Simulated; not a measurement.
# Magnetic order in a calculation of BaMoP₂O₈

BaMoP₂O₈ (space group C2/m, No. 12). Collinear spins, PBEsol+U. Red arrows stand for moments up, blue ones for moments down; the arrows' direction in space is only a way to draw them. Other atoms are drawn small. Thin lines mark a cell that repeats in the calculation.

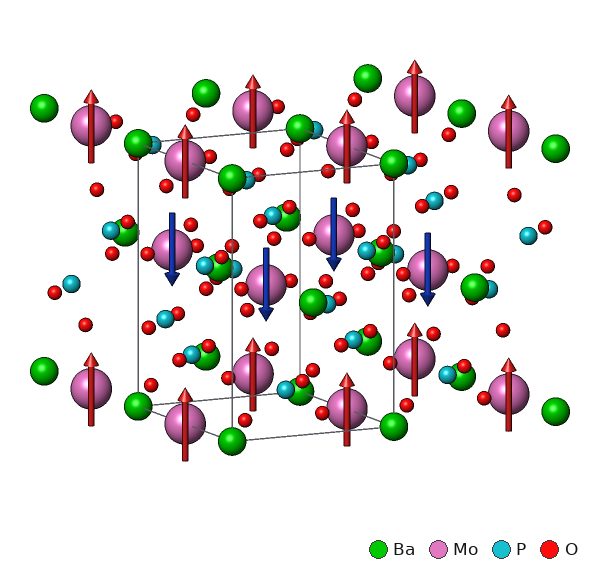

The Mo atoms carry 1.03 μB each, as the program attributes them to the atoms. Counted once each, as many moments point up as down, so the order is antiferromagnetic; the picture shows some atoms more than once. Seen from any one Mo atom, all four Mo at 4.88 Å are antiparallel; both Mo at 5.28 Å are parallel. Whether this order is the lowest in energy takes runs of other orders to tell.

Measured cost: 36 s on 8 threads of Arm Neoverse N1, shared host (SCF, PBEsol+U, spin-polarised, BaMoP2O8, 24 atoms, k-mesh 3×6×4, cutoff 420 eV).
